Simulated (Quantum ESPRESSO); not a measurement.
## Magnetic state of SrMn2As2 from several starts

Wanted: the moments of SrMn2As2 and the energy of each order that was tried.

Main program and level: Quantum ESPRESSO 7.5; LDA; plane waves with GBRV 1.5 LDA potentials, no spin-orbit coupling.

**Measured values to reproduce.**

“Antiferromagnetism in trigonal SrMn2As2 and CaMn2As2 single crystals” (2016, arxiv:1605.02052) quotes from earlier work for SrMn2As2, trigonal CaAl2Si2-type (companion study): moment (ordered moment per Mn, collinear AFM in ab plane) 3.6 μB [quoted from a companion neutron diffraction study].

## Step 1: The structure

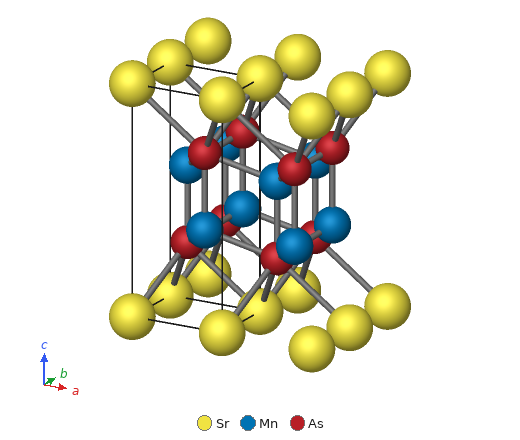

Start, viewed slightly off an axis; strontium yellow, manganese blue, arsenic red. 2×2×1 cells are drawn. Bonds to atoms that aren't drawn are left out. Some periodic images of atoms are drawn too.

The cell comes from Materials Project 2023-11-01, a database of computed structures, and need not be the stable phase.

## Step 2: Run 1, typed as ferro ++

The signs are those of the starting moments on the seeded atoms, the atoms that are given a moment.

pw.in reads:

```
&CONTROL
  calculation = 'scf'
  prefix = 'pwscf'
  outdir = './tmp'
  pseudo_dir = './pseudo'
  disk_io = 'nowf'
/
&SYSTEM
  ibrav = 0
  nat = 5
  ntyp = 3
  ecutwfc = 40
  ecutrho = 280
  nbnd = 38
  occupations = 'smearing'
  smearing = 'fd'
  degauss = 0.00734986
  nspin = 2
  starting_magnetization(1) = 0
  starting_magnetization(2) = 0.2333
  starting_magnetization(3) = 0
/
&ELECTRONS
  conv_thr = 1d-08
  electron_maxstep = 150
  mixing_beta = 0.3
/
ATOMIC_SPECIES
Sr     87.6200 sr_lda_v1.uspp.F.UPF
Mn     54.9380 mn_lda_v1.5.uspp.F.UPF
As     74.9216 as_lda_v1.uspp.F.UPF
CELL_PARAMETERS angstrom
   4.0763099881    0.0000000000    0.0000000000
  -2.0381549941    3.5301880034    0.0000000000
   0.0000000000    0.0000000000    7.3514670000
ATOMIC_POSITIONS crystal
Sr      0.0000000000    0.0000000000    0.0000000000
Mn      0.6666666700    0.3333333300    0.3876830000
Mn      0.3333333300    0.6666666700    0.6123170000
As      0.6666666700    0.3333333300    0.7179570000
As      0.3333333300    0.6666666700    0.2820430000
K_POINTS automatic
8 8 4 0 0 0
```

Command:

```bash
> OMP_NUM_THREADS=1 mpirun -n 4 pw.x -nk 4 -in pw.in > pw.out
```

What it wrote:

```text
Program PWSCF v.7.5 starts

     Message from routine setup:
     using ibrav=0 with symmetry is DISCOURAGED, use correct ibrav instead

     K-points division:     npool     =       4
     Subspace diagonalization in iterative solution of the eigenvalue problem:

     G-vector sticks info
     --------------------
     sticks:   dense  smooth     PW     G-vecs:    dense   smooth      PW
     Sum        1147     649    199                56575    24427    3949

     Using Slab Decomposition

     bravais-lattice index     =            0
     lattice parameter (alat)  =       7.7031  a.u.
     unit-cell volume          =     713.8972 (a.u.)^3
     number of atoms/cell      =            5
     number of atomic types    =            3
     number of electrons       =        50.00
     number of Kohn-Sham states=           38
     kinetic-energy cutoff     =      40.0000  Ry
     charge density cutoff     =     280.0000  Ry
     scf convergence threshold =      1.0E-08
     mixing beta               =       0.3000
     number of iterations used =            8  plain     mixing
     Exchange-correlation= SLA  PZ   NOGX NOGC
                           (   1   1   0   0   0   0   0)

     celldm(1)=   7.703109  celldm(2)=   0.000000  celldm(3)=   0.000000
     celldm(4)=   0.000000  celldm(5)=   0.000000  celldm(6)=   0.000000

     crystal axes: (cart. coord. in units of alat)
               a(1) = (   1.000000   0.000000   0.000000 )
               a(2) = (  -0.500000   0.866025   0.000000 )
               a(3) = (   0.000000   0.000000   1.803461 )

     reciprocal axes: (cart. coord. in units 2 pi/alat)
               b(1) = (  1.000000  0.577350 -0.000000 )
               b(2) = (  0.000000  1.154701  0.000000 )
               b(3) = (  0.000000 -0.000000  0.554489 )

     PseudoPot. # 1 for Sr read from file:
     sr_lda_v1.uspp.F.UPF
     Pseudo is Ultrasoft + core correction, Zval = 10.0
     Generated by new atomic code, or converted to UPF format
     Using radial grid of  883 points,  6 beta functions with:
                l(1) =   0
                l(2) =   0
                l(3) =   1
                l(4) =   1
                l(5) =   2
                l(6) =   2
     Q(r) pseudized with  6 coefficients,  rinner =    1.400   1.400   1.400
                                                       1.400   1.400

     PseudoPot. # 2 for Mn read from file:
     mn_lda_v1.5.uspp.F.UPF
     Pseudo is Ultrasoft + core correction, Zval = 15.0
     Generated by new atomic code, or converted to UPF format
     Using radial grid of  859 points,  6 beta functions with:
                l(1) =   0
                l(2) =   0
                l(3) =   1
                l(4) =   1
                l(5) =   2
                l(6) =   2
     Q(r) pseudized with  8 coefficients,  rinner =    0.950   0.950   0.950
                                                       0.950   0.950

     PseudoPot. # 3 for As read from file:
     as_lda_v1.uspp.F.UPF
     Pseudo is Ultrasoft + core correction, Zval =  5.0
     Generated by new atomic code, or converted to UPF format
     Using radial grid of  875 points,  6 beta functions with:
                l(1) =   0
                l(2) =   0
                l(3) =   1
                l(4) =   1
                l(5) =   2
                l(6) =   2
     Q(r) pseudized with  8 coefficients,  rinner =    1.300   1.300   1.300
                                                       1.300   1.300

     atomic species   valence    mass     pseudopotential
     Sr               10.00    87.62000     Sr( 1.00)
     Mn               15.00    54.93800     Mn( 1.00)
     As                5.00    74.92160     As( 1.00)

     Starting magnetic structure
     atomic species   magnetization
     Sr              0.000
     Mn              0.233
     As              0.000

     12 Sym. Ops., with inversion, found

   Cartesian axes

     site n.     atom                  positions (alat units)
         1        Sr     tau(   1) = (   0.0000000   0.0000000   0.0000000  )
         2        Mn     tau(   2) = (   0.5000000   0.2886751   0.6991713  )
         3        Mn     tau(   3) = (  -0.0000000   0.5773503   1.1042900  )
         4        As     tau(   4) = (   0.5000000   0.2886751   1.2948076  )
         5        As     tau(   5) = (  -0.0000000   0.5773503   0.5086536  )

     number of k points=    35  Fermi-Dirac smearing, width (Ry)=  0.0073
                       cart. coord. in units 2pi/alat
        k(    1) = (   0.0000000   0.0000000   0.0000000), wk =   0.0039062
        k(    2) = (   0.0000000   0.0000000   0.1386223), wk =   0.0078125
        k(    3) = (   0.0000000   0.0000000  -0.2772447), wk =   0.0039062
        k(    4) = (   0.0000000   0.1443376   0.0000000), wk =   0.0234375
        k(    5) = (   0.0000000   0.1443376   0.1386223), wk =   0.0234375
        [... 30 further k-points ...]

     Dense  grid:    56575 G-vectors     FFT dimensions: (  45,  45,  75)

     Smooth grid:    24427 G-vectors     FFT dimensions: (  32,  32,  60)

     Check: negative core charge=   -0.000021
     Generating pointlists ...
     new r_m :   0.3174 (alat units)  2.4450 (a.u.) for type    1
     new r_m :   0.2457 (alat units)  1.8927 (a.u.) for type    2
     new r_m :   0.2457 (alat units)  1.8927 (a.u.) for type    3

     Initial potential from superposition of free atoms

     starting charge      48.9724, renormalised to      50.0000

     negative rho (up, down):  3.218E-02 3.219E-02
     Starting wfcs are   47 randomized atomic wfcs

     Self-consistent Calculation

     iteration #  1     ecut=    40.00 Ry     beta= 0.30
     Davidson diagonalization with overlap
     ethr =  1.00E-02,  avg # of iterations =  2.9

     negative rho (up, down):  3.192E-02 3.194E-02

     total energy              =    -572.05730453 Ry
     estimated scf accuracy    <       1.35047024 Ry

     total magnetization       =     5.64 Bohr mag/cell
     absolute magnetization    =     5.91 Bohr mag/cell

     iteration #  2     ecut=    40.00 Ry     beta= 0.30
     Davidson diagonalization with overlap
     ethr =  2.70E-03,  avg # of iterations =  2.3

     negative rho (up, down):  3.190E-02 3.192E-02

     total energy              =    -572.15908680 Ry
     estimated scf accuracy    <       0.95063539 Ry

     total magnetization       =     5.10 Bohr mag/cell
     absolute magnetization    =     5.76 Bohr mag/cell

     iteration #  3     ecut=    40.00 Ry     beta= 0.30
     Davidson diagonalization with overlap
     ethr =  1.90E-03,  avg # of iterations =  1.5

     negative rho (up, down):  3.194E-02 3.198E-02

     total energy              =    -572.29464160 Ry
     estimated scf accuracy    <       0.39711838 Ry

     total magnetization       =     5.99 Bohr mag/cell
     absolute magnetization    =     6.37 Bohr mag/cell

     [... further iterations left out ...]

     iteration # 11     ecut=    40.00 Ry     beta= 0.30
     Davidson diagonalization with overlap
     ethr =  2.53E-08,  avg # of iterations =  2.1

     negative rho (up, down):  3.245E-02 3.252E-02

     total energy              =    -572.33354755 Ry
     estimated scf accuracy    <       0.00000101 Ry

     total magnetization       =     5.35 Bohr mag/cell
     absolute magnetization    =     5.85 Bohr mag/cell

     iteration # 12     ecut=    40.00 Ry     beta= 0.30
     Davidson diagonalization with overlap
     ethr =  2.02E-09,  avg # of iterations =  4.8

     negative rho (up, down):  3.245E-02 3.252E-02

     total energy              =    -572.33354828 Ry
     estimated scf accuracy    <       0.00000007 Ry

     total magnetization       =     5.35 Bohr mag/cell
     absolute magnetization    =     5.85 Bohr mag/cell

     iteration # 13     ecut=    40.00 Ry     beta= 0.30
     Davidson diagonalization with overlap
     ethr =  1.38E-10,  avg # of iterations =  3.3

     negative rho (up, down):  3.245E-02 3.252E-02

     total energy              =    -572.33354831 Ry
     estimated scf accuracy    <       0.00000004 Ry

     total magnetization       =     5.35 Bohr mag/cell
     absolute magnetization    =     5.85 Bohr mag/cell

     iteration # 14     ecut=    40.00 Ry     beta= 0.30
     Davidson diagonalization with overlap
     ethr =  7.93E-11,  avg # of iterations =  2.0

     negative rho (up, down):  3.245E-02 3.252E-02

     Magnetic moment per site  (integrated on atomic sphere of radius R)
     atom   1 (R=0.317)  charge=  8.1459  magn= -0.0003
     atom   2 (R=0.246)  charge= 13.1111  magn=  2.5482
     atom   3 (R=0.246)  charge= 13.1111  magn=  2.5482
     atom   4 (R=0.246)  charge=  2.7059  magn= -0.0786
     atom   5 (R=0.246)  charge=  2.7059  magn= -0.0786

     End of self-consistent calculation

     [... lines left out ...]
     the Fermi energy is     9.2774 ev

!    total energy              =    -572.33354833 Ry
     estimated scf accuracy    <          4.3E-09 Ry
     smearing contrib. (-TS)   =      -0.01150344 Ry
     internal energy E=F+TS    =    -572.32204489 Ry

     The total energy is F=E-TS. E is the sum of the following terms:
     one-electron contribution =    -359.56724088 Ry
     hartree contribution      =     196.52348694 Ry
     xc contribution           =    -133.03512108 Ry
     ewald contribution        =    -276.24316987 Ry

     total magnetization       =     5.35 Bohr mag/cell
     absolute magnetization    =     5.85 Bohr mag/cell

     convergence has been achieved in  14 iterations

=------------------------------------------------------------------------------=
   JOB DONE.
=------------------------------------------------------------------------------=
```

Elapsed: 84 s, on 4 MPI ranks of Arm Neoverse N1, shared host; peak memory 0.63 GiB.

Spin moment in the atom's sphere by atom:

```csv
atom,spin moment in the atom's sphere (μB)
Sr1,0.00
Mn2,2.55
Mn3,2.55
As4,-0.08
As5,-0.08
```

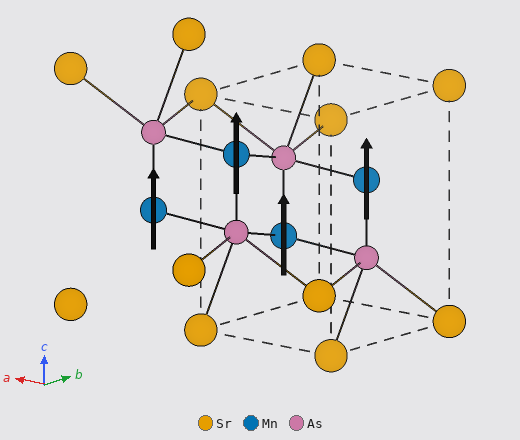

Spin moment in the atom's sphere as arrows, the longest 2.55 μB. Up and down stand for the sign. Arrows give size and sign along the axis of quantisation, drawn up and down the page. Bonds to atoms that aren't drawn are left out. 2×1×1 cells are drawn. Some periodic images of atoms are drawn too.

Numbers from this step:

```yaml
smearing_term_ts: 0.1565 eV
magnetization: 5.346 μB
absolute_magnetization: 5.847 μB
final_state: ferromagnetic
```

## Step 3: Start 2: antiferro +−

Changes to pw.in since step 2:

```diff
@@ -10,6 +10,6 @@
   nat = 5
-  ntyp = 3
+  ntyp = 4
   ecutwfc = 40
   ecutrho = 280
-  nbnd = 38
+  nbnd = 34
   occupations = 'smearing'
@@ -20,3 +20,4 @@
   starting_magnetization(2) = 0.2333
-  starting_magnetization(3) = 0
+  starting_magnetization(3) = -0.2333
+  starting_magnetization(4) = 0
 /
@@ -29,3 +30,4 @@
 Sr     87.6200 sr_lda_v1.uspp.F.UPF
-Mn     54.9380 mn_lda_v1.5.uspp.F.UPF
+Mn1    54.9380 mn_lda_v1.5.uspp.F.UPF
+Mn2    54.9380 mn_lda_v1.5.uspp.F.UPF
 As     74.9216 as_lda_v1.uspp.F.UPF
@@ -37,4 +39,4 @@
 Sr      0.0000000000    0.0000000000    0.0000000000
-Mn      0.6666666700    0.3333333300    0.3876830000
-Mn      0.3333333300    0.6666666700    0.6123170000
+Mn1     0.6666666700    0.3333333300    0.3876830000
+Mn2     0.3333333300    0.6666666700    0.6123170000
 As      0.6666666700    0.3333333300    0.7179570000
```

What it wrote:

```text
[banner, memory and clock lines left out]
Program PWSCF v.7.5 starts

     Message from routine setup:
     using ibrav=0 with symmetry is DISCOURAGED, use correct ibrav instead

     bravais-lattice index     =            0
     lattice parameter (alat)  =       7.7031  a.u.
     unit-cell volume          =     713.8972 (a.u.)^3
     number of atoms/cell      =            5
     number of atomic types    =            4
     number of electrons       =        50.00
     number of Kohn-Sham states=           34
     kinetic-energy cutoff     =      40.0000  Ry
     charge density cutoff     =     280.0000  Ry
     scf convergence threshold =      1.0E-08
     mixing beta               =       0.3000
     number of iterations used =            8  plain     mixing
     Exchange-correlation= SLA  PZ   NOGX NOGC
                           (   1   1   0   0   0   0   0)

     celldm(1)=   7.703109  celldm(2)=   0.000000  celldm(3)=   0.000000
     celldm(4)=   0.000000  celldm(5)=   0.000000  celldm(6)=   0.000000

     crystal axes: (cart. coord. in units of alat)
               a(1) = (   1.000000   0.000000   0.000000 )
               a(2) = (  -0.500000   0.866025   0.000000 )
               a(3) = (   0.000000   0.000000   1.803461 )

     reciprocal axes: (cart. coord. in units 2 pi/alat)
               b(1) = (  1.000000  0.577350 -0.000000 )
               b(2) = (  0.000000  1.154701  0.000000 )
               b(3) = (  0.000000 -0.000000  0.554489 )

     PseudoPot. # 1 for Sr read from file:
     sr_lda_v1.uspp.F.UPF
     Pseudo is Ultrasoft + core correction, Zval = 10.0

     PseudoPot. # 2 for Mn read from file:
     mn_lda_v1.5.uspp.F.UPF
     Pseudo is Ultrasoft + core correction, Zval = 15.0

     PseudoPot. # 3 for Mn read from file:
     mn_lda_v1.5.uspp.F.UPF
     Pseudo is Ultrasoft + core correction, Zval = 15.0

     PseudoPot. # 4 for As read from file:
     as_lda_v1.uspp.F.UPF
     Pseudo is Ultrasoft + core correction, Zval =  5.0

     atomic species   valence    mass     pseudopotential
     Sr               10.00    87.62000     Sr( 1.00)
     Mn1              15.00    54.93800     Mn( 1.00)
     Mn2              15.00    54.93800     Mn( 1.00)
     As                5.00    74.92160     As( 1.00)

     Starting magnetic structure
     atomic species   magnetization
     Sr              0.000
     Mn1             0.233
     Mn2            -0.233
     As              0.000

      6 Sym. Ops. (no inversion) found

   Cartesian axes

     site n.     atom                  positions (alat units)
         1        Sr     tau(   1) = (   0.0000000   0.0000000   0.0000000  )
         2        Mn1    tau(   2) = (   0.5000000   0.2886751   0.6991713  )
         3        Mn2    tau(   3) = (  -0.0000000   0.5773503   1.1042900  )
         4        As     tau(   4) = (   0.5000000   0.2886751   1.2948076  )
         5        As     tau(   5) = (  -0.0000000   0.5773503   0.5086536  )

     number of k points=    35  Fermi-Dirac smearing, width (Ry)=  0.0073
                       cart. coord. in units 2pi/alat
        k(    1) = (   0.0000000   0.0000000   0.0000000), wk =   0.0039062
        k(    2) = (   0.0000000   0.0000000   0.1386223), wk =   0.0078125
        k(    3) = (   0.0000000   0.0000000  -0.2772447), wk =   0.0039062
        k(    4) = (   0.0000000   0.1443376   0.0000000), wk =   0.0234375
        k(    5) = (   0.0000000   0.1443376   0.1386223), wk =   0.0234375
        [... 30 further k-points ...]

     Dense  grid:    56575 G-vectors     FFT dimensions: (  45,  45,  75)

     Smooth grid:    24427 G-vectors     FFT dimensions: (  32,  32,  60)

     Check: negative core charge=   -0.000021
     Generating pointlists ...
     new r_m :   0.3174 (alat units)  2.4450 (a.u.) for type    1
     new r_m :   0.2457 (alat units)  1.8927 (a.u.) for type    2
     new r_m :   0.2457 (alat units)  1.8927 (a.u.) for type    3
     new r_m :   0.2457 (alat units)  1.8927 (a.u.) for type    4

     Initial potential from superposition of free atoms

     starting charge      48.9724, renormalised to      50.0000

     negative rho (up, down):  3.218E-02 3.218E-02
     Starting wfcs are   47 randomized atomic wfcs

     Self-consistent Calculation

     iteration #  1     ecut=    40.00 Ry     beta= 0.30
     Davidson diagonalization with overlap
     ethr =  1.00E-02,  avg # of iterations =  2.0

     negative rho (up, down):  3.194E-02 3.194E-02

     total energy              =    -572.11367293 Ry
     estimated scf accuracy    <       1.28699883 Ry

     total magnetization       =     0.00 Bohr mag/cell
     absolute magnetization    =     6.78 Bohr mag/cell

     iteration #  2     ecut=    40.00 Ry     beta= 0.30
     Davidson diagonalization with overlap
     ethr =  2.57E-03,  avg # of iterations =  2.0

     negative rho (up, down):  3.193E-02 3.193E-02

     total energy              =    -572.22689784 Ry
     estimated scf accuracy    <       0.67970882 Ry

     total magnetization       =    -0.00 Bohr mag/cell
     absolute magnetization    =     6.39 Bohr mag/cell

     [... further iterations left out ...]

     iteration # 14     ecut=    40.00 Ry     beta= 0.30
     Davidson diagonalization with overlap
     ethr =  4.46E-10,  avg # of iterations =  4.1

     negative rho (up, down):  3.253E-02 3.253E-02

     total energy              =    -572.36183645 Ry
     estimated scf accuracy    <       0.00000005 Ry

     total magnetization       =    -0.00 Bohr mag/cell
     absolute magnetization    =     7.12 Bohr mag/cell

     iteration # 15     ecut=    40.00 Ry     beta= 0.30
     Davidson diagonalization with overlap
     ethr =  1.02E-10,  avg # of iterations =  3.0

     negative rho (up, down):  3.253E-02 3.253E-02

     Magnetic moment per site  (integrated on atomic sphere of radius R)
     atom   1 (R=0.317)  charge=  8.1417  magn= -0.0000
     atom   2 (R=0.246)  charge= 13.0936  magn=  3.1116
     atom   3 (R=0.246)  charge= 13.0937  magn= -3.1116
     atom   4 (R=0.246)  charge=  2.7319  magn=  0.0119
     atom   5 (R=0.246)  charge=  2.7319  magn= -0.0119

     End of self-consistent calculation

     [... lines left out ...]
     the Fermi energy is     9.4558 ev

!    total energy              =    -572.36183647 Ry
     estimated scf accuracy    <          5.3E-09 Ry
     smearing contrib. (-TS)   =      -0.00678297 Ry
     internal energy E=F+TS    =    -572.35505350 Ry

     The total energy is F=E-TS. E is the sum of the following terms:
     one-electron contribution =    -359.28438113 Ry
     hartree contribution      =     196.36648813 Ry
     xc contribution           =    -133.19399062 Ry
     ewald contribution        =    -276.24316987 Ry

     total magnetization       =     0.00 Bohr mag/cell
     absolute magnetization    =     7.12 Bohr mag/cell

     convergence has been achieved in  15 iterations
```

Wall time 84 s (4 MPI ranks); peak memory 0.64 GiB.

Spin moment in the atom's sphere by atom:

```csv
atom,spin moment in the atom's sphere (μB)
Sr1,0.00
Mn2,3.11
Mn3,-3.11
As4,0.01
As5,-0.01
```

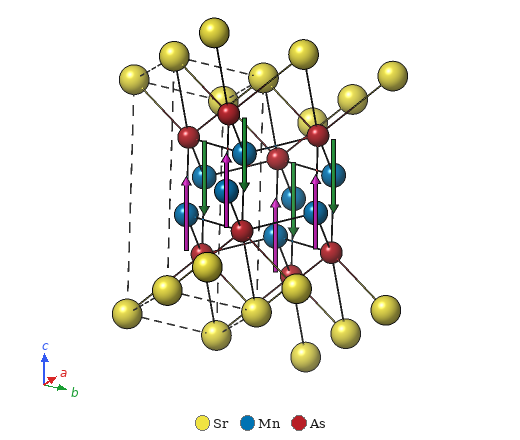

Spin moment in the atom's sphere as arrows, the longest 3.11 μB. Up and down stand for the sign. Arrows give size and sign along the axis of quantisation, drawn up and down the page. The two directions have two colours. Bonds to atoms that aren't drawn are left out. 2×2×1 cells are drawn. Some periodic images of atoms are drawn too.

Numbers from this step:

* smearing term TS: 0.09229 eV
* magnetization: 0 μB
* absolute magnetization: 7.124 μB
* final state: antiferromagnetic

(Continued in part 2 of 2.)

[Logs and program files are shortened in this print: banners, set-up blocks, solver, clock and traceback lines can be left out without a mark of their own.]

[Logs are printed without paths, hosts, clocks, repeated set-up lines and the standing remarks that a program may print on its own settings, such as how far it seeks lower states.]

[Hosts, paths, dates, database ids (printed as entryN), source tags and the programs' standing remarks are cut or masked in the printed files.]

[Where a cell is said to come from a database of computed structures, the database is the Materials Project.]
